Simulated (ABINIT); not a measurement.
# ZrC: positron calculation (part 1 of 2)

ZrC (Fm-3m, 2 atoms in the cell), computed with Kohn-Sham DFT of a periodic cell, LDA, JTH PAW LDA v2.0, no spin polarisation (ABINIT 10.8.3).

The structure derives from an entry of the Crystallography Open Database.

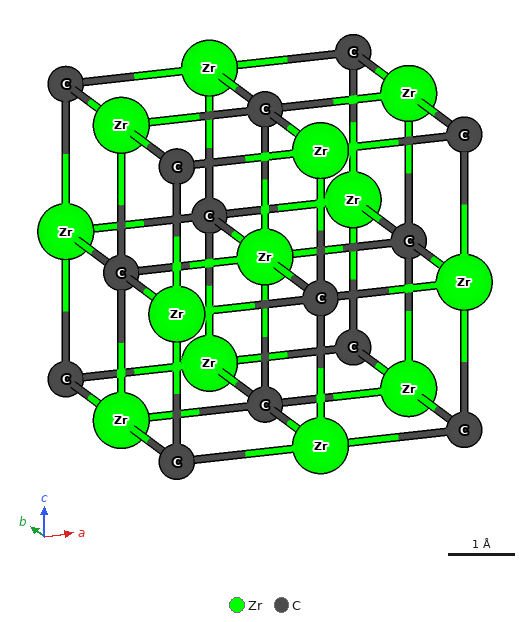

**Figure 1.** The structure as given in the input (ball-and-stick view of the cell 4 times as large as that of the calculation, set on its symmetry axes, seen at an oblique angle). An atom can appear more than once, as a periodic image. Near neighbours in the periodic cell (some may lie outside the picture): Zr has 6 C at 2.37 Å; C has 6 Zr at 2.37 Å.

**The input**
```
# Datasets
ndtset 2

# Pseudopotentials
pp_dirpath "./"
pseudos "Zr.LDA_PW-JTH.xml, C.LDA_PW-JTH.xml"

# Structure
acell 6.3204064841 6.3204064841 6.3204064841
rprim
     0.0000000000     0.7071067812     0.7071067812
     0.7071067812     0.0000000000     0.7071067812
     0.7071067812     0.7071067812     0.0000000000
ntypat 2
znucl 40 6
natom 2
typat 1 2
xred
            1/2            1/2            1/2
            0.0            0.0            0.0

# Plane-wave basis
ecut 16.0
pawecutdg 32.0

# Exchange and correlation
ixc 7

# SCF cycle
nstep 80

# Output
iomode 3
prteig 0
prtebands 0
prtwf 0

# Dataset 1: electrons
kptopt1 1
ngkpt1 7 7 7
nshiftk1 1
shiftk1 0.0 0.0 0.0
nband1 12
occopt1 3
tsmear1 0.05 eV
tolvrs1 1.0e-10
prtden1 1

# Dataset 2: positron in the electrons' density
positron2 1
ixcpositron2 11
getden2 1
kptopt2 0
nkpt2 1
kpt2 0.0 0.0 0.0
nband2 1
occopt2 2
occ2 1.0
posocc2 1.0
toldfe2 1.0e-7
nline2 10
nnsclo2 2
optforces2 0
optstress2 0
prtden2 0
```

Run as:
```bash
abinit run.abi > log 2>&1
```

**The program's output**
```
.Version 10.8.3 of ABINIT
 DATASET    1 : space group Fm -3 m (#225); Bravais cF (face-center cubic)
================================================================================
 Values of the parameters that define the memory need for DATASET  1.
     intxc =       0    ionmov =       0      iscf =      17    lmnmax =      18
     lnmax =       6     mgfft =      24  mpssoang =       3    mqgrid =    3001
     natom =       2  nloc_mem =       2    nspden =       1   nspinor =       1
    nsppol =       1      nsym =      48    n1xccc =       1    ntypat =       2
    occopt =       3   xclevel =       1
       mpw =         556          nfft =       13824          nkpt =          20
 PAW method is used; the additional fine FFT grid is defined by:
   mgfftf=        36    nfftf =     46656
================================================================================
================================================================================

 DATASET    2 : space group Fm -3 m (#225); Bravais cF (face-center cubic)
================================================================================
 Values of the parameters that define the memory need for DATASET  2.
     intxc =       0    ionmov =       0      iscf =      17    lmnmax =      18
     lnmax =       6     mgfft =      24  mpssoang =       3    mqgrid =    3001
     natom =       2  nloc_mem =       2    nspden =       1   nspinor =       1
    nsppol =       1      nsym =      48    n1xccc =       1    ntypat =       2
    occopt =       2   xclevel =       1
       mpw =         269          nfft =       13824          nkpt =           1
 PAW method is used; the additional fine FFT grid is defined by:
   mgfftf=        36    nfftf =     46656
================================================================================
================================================================================

--------------------------------------------------------------------------------
------------- Echo of variables that govern the present computation ------------
--------------------------------------------------------------------------------
 -outvars: echo values of preprocessed input variables --------
            acell      6.3204064841E+00  6.3204064841E+00  6.3204064841E+00 Bohr
              amu      9.12240000E+01  1.20110000E+01
             ecut      1.60000000E+01 Hartree
           getden1          0
           getden2          1
              ixc           7
      ixcpositron1          1
      ixcpositron2         11
           jdtset        1    2
           kptopt1          1
           kptopt2          0
         kptrlatt        7    0    0      0    7    0      0    0    7
          kptrlen1     4.42428454E+01
          kptrlen2     3.00000000E+01
            natom           2
            nband1         12
            nband2          1
           ndtset           2
            ngfft          24      24      24
          ngfftdg          36      36      36
             nkpt1         20
             nkpt2          1
            nline1          4
            nline2         10
           nnsclo1          0
           nnsclo2          2
            nstep          80
             nsym          48
           ntypat           2
           occopt1          3
           occopt2          2
        optforces1          2
        optforces2          0
        optstress1          1
        optstress2          0
        pawecutdg      3.20000000E+01 Hartree
         positron1          0
         positron2          1
           prtden1          1
           prtden2          0
        prtebands           0
           prteig           0
            prtwf           0
            rprim      0.0000000000E+00  7.0710678120E-01  7.0710678120E-01
                       7.0710678120E-01  0.0000000000E+00  7.0710678120E-01
                       7.0710678120E-01  7.0710678120E-01  0.0000000000E+00
           shiftk1     0.00000000E+00  0.00000000E+00  0.00000000E+00
           shiftk2     5.00000000E-01  5.00000000E-01  5.00000000E-01
          spgroup         225
           toldfe1     0.00000000E+00 Hartree
           toldfe2     1.00000000E-07 Hartree
           tolvrs1     1.00000000E-10
           tolvrs2     0.00000000E+00
           tsmear1     1.83746611E-03 Hartree
           tsmear2     1.00000000E-02 Hartree
            typat      1  2
           useylm           1
           xangst      2.3649999985E+00  2.3649999985E+00  2.3649999985E+00
                       0.0000000000E+00  0.0000000000E+00  0.0000000000E+00
            xcart      4.4692022848E+00  4.4692022848E+00  4.4692022848E+00
                       0.0000000000E+00  0.0000000000E+00  0.0000000000E+00
             xred      5.0000000000E-01  5.0000000000E-01  5.0000000000E-01
                       0.0000000000E+00  0.0000000000E+00  0.0000000000E+00
            znucl       40.00000    6.00000

================================================================================

 chkinp: Checking input parameters for consistency, jdtset=   1.

 chkinp: Checking input parameters for consistency, jdtset=   2.

================================================================================
== DATASET  1 ==================================================================

--- !DatasetInfo
iteration_state: {dtset: 1, }
dimensions: {natom: 2, nkpt: 20, mband: 12, nsppol: 1, nspinor: 1, nspden: 1, mpw: 556, }
cutoff_energies: {ecut:  16.0, pawecutdg:  32.0, }
electrons: {nelect:   1.60000000E+01, charge:   0.00000000E+00, occopt:   3.00000000E+00, tsmear:   1.83746611E-03, }
meta: {optdriver: 0, ionmov: 0, optcell: 0, iscf: 17, paral_kgb: 0, }
...

 Exchange-correlation functional for the present dataset will be:
  LDA: Perdew-Wang 92 LSD fit to Ceperley-Alder data - ixc=7
  J.P.Perdew and Y.Wang, PRB 45, 13244 (1992)

 Real(R)+Recip(G) space primitive vectors, cartesian coordinates (Bohr,Bohr^-1):
 R(1)=  0.0000000  4.4692023  4.4692023  G(1)= -0.1118768  0.1118768  0.1118768
 R(2)=  4.4692023  0.0000000  4.4692023  G(2)=  0.1118768 -0.1118768  0.1118768
 R(3)=  4.4692023  4.4692023  0.0000000  G(3)=  0.1118768  0.1118768 -0.1118768
 Unit cell volume ucvol=  1.7853363E+02 bohr^3
 Angles (23,13,12)=  6.00000000E+01  6.00000000E+01  6.00000000E+01 degrees

 Coarse grid specifications (used for wave-functions):

 getcut: wavevector=  0.0000  0.0000  0.0000  ngfft=  24  24  24
         ecut(hartree)=     16.000   => boxcut(ratio)=   2.10883

 Fine grid specifications (used for densities):

 getcut: wavevector=  0.0000  0.0000  0.0000  ngfft=  36  36  36
         ecut(hartree)=     32.000   => boxcut(ratio)=   2.23675

 getcut : COMMENT -
  Note that boxcut > 2.2 ; recall that boxcut=Gcut(box)/Gcut(sphere) = 2
  is sufficient for exact treatment of convolution.
  Such a large boxcut is a waste : you could raise ecut
  e.g. ecut=   40.024392 Hartrees makes boxcut=2

--- Pseudopotential description ------------------------------------------------
- pspini: atom type   1  psp file is ./Zr.LDA_PW-JTH.xml
 Pseudopotential format is: paw10
 basis_size (lnmax)=  6 (lmn_size= 18), orbitals=   0   0   1   1   2   2
 Spheres core radius: rc_sph= 2.22030268
 Shapefunction is BESSEL type: shapef(r,l)=aa(1,l)*jl(q(1,l)*r)+aa(2,l)*jl(q(2,l)*r)
 Radius for shape functions =  2.22030268
 Compensation charge density is not taken into account in XC energy/potential

- pspini: atom type   2  psp file is ./C.LDA_PW-JTH.xml
 Pseudopotential format is: paw10
 basis_size (lnmax)=  4 (lmn_size=  8), orbitals=   0   0   1   1
 Spheres core radius: rc_sph= 1.50736703
 Shapefunction is SIN type: shapef(r)=[sin(pi*r/rshp)/(pi*r/rshp)]**2
 Radius for shape functions =  1.30052589
 Compensation charge density is not taken into account in XC energy/potential

   3.17725389E+02                                ecore*ucvol(ha*bohr**3)
--------------------------------------------------------------------------------

================================================================================

--- !BeginCycle
iteration_state: {dtset: 1, }
solver: {iscf: 17, nstep: 80, nline: 4, wfoptalg: 10, }
tolerances: {tolvrs: 1.00E-10, }
...

     iter   Etot(hartree)      deltaE(h)  residm     nres2
 ETOT  1  -53.518634789116    -5.352E+01 3.434E-01 3.076E+01
 ETOT  2  -53.547690493622    -2.906E-02 6.866E-03 1.421E+01
 ETOT  3  -53.510660623866     3.703E-02 1.607E-03 5.179E-01
 ETOT  4  -53.510484790939     1.758E-04 3.030E-03 2.828E-02
 ETOT  5  -53.510390132381     9.466E-05 3.305E-04 7.495E-04
 ETOT  6  -53.510390723379    -5.910E-07 3.404E-04 1.884E-05
 ETOT  7  -53.510390735646    -1.227E-08 6.945E-05 4.323E-06
 ETOT  8  -53.510390731718     3.929E-09 1.455E-04 1.525E-07
 ETOT  9  -53.510390731576     1.411E-10 2.698E-05 2.276E-08
 ETOT 10  -53.510390731536     4.064E-11 4.875E-05 2.525E-11

 At SCF step   10       nres2   =  2.52E-11 < tolvrs=  1.00E-10 =>converged.

 Cartesian components of stress tensor (hartree/bohr^3)
  sigma(1 1)=  4.39765321E-04  sigma(3 2)=  0.00000000E+00
  sigma(2 2)=  4.39765321E-04  sigma(3 1)=  0.00000000E+00
  sigma(3 3)=  4.39765321E-04  sigma(2 1)=  0.00000000E+00

--- !ResultsGS
iteration_state: {dtset: 1, }
comment   : Summary of ground state results
lattice_vectors:
- [  0.0000000,   4.4692023,   4.4692023, ]
- [  4.4692023,   0.0000000,   4.4692023, ]
- [  4.4692023,   4.4692023,   0.0000000, ]
lattice_lengths: [   6.32041,    6.32041,    6.32041, ]
lattice_angles: [ 60.000,  60.000,  60.000, ] # degrees, (23, 13, 12)
lattice_volume:   1.7853363E+02
convergence: {deltae:  4.064E-11, res2:  2.525E-11, residm:  4.875E-05, diffor: null, }
etotal    :  -5.35103907E+01
entropy   :   0.00000000E+00
fermie    :   4.06994708E-01
cartesian_stress_tensor: # hartree/bohr^3
- [  4.39765321E-04,   0.00000000E+00,   0.00000000E+00, ]
- [  0.00000000E+00,   4.39765321E-04,   0.00000000E+00, ]
- [  0.00000000E+00,   0.00000000E+00,   4.39765321E-04, ]
pressure_GPa:  -1.2938E+01
xred      :
- [  5.0000E-01,   5.0000E-01,   5.0000E-01, Zr]
- [  0.0000E+00,   0.0000E+00,   0.0000E+00,  C]
cartesian_forces: # hartree/bohr
- [ -0.00000000E+00,  -0.00000000E+00,  -0.00000000E+00, ]
- [ -0.00000000E+00,  -0.00000000E+00,  -0.00000000E+00, ]
force_length_stats: {min:   0.00000000E+00, max:   0.00000000E+00, mean:   0.00000000E+00, }
...

 Integrated electronic density in atomic spheres:
 ------------------------------------------------
 Atom  Sphere_radius  Integrated_density
    1        2.22030          9.03137455
    2        1.50737          2.37364127

================================================================================

 ----iterations are completed or convergence reached----
```
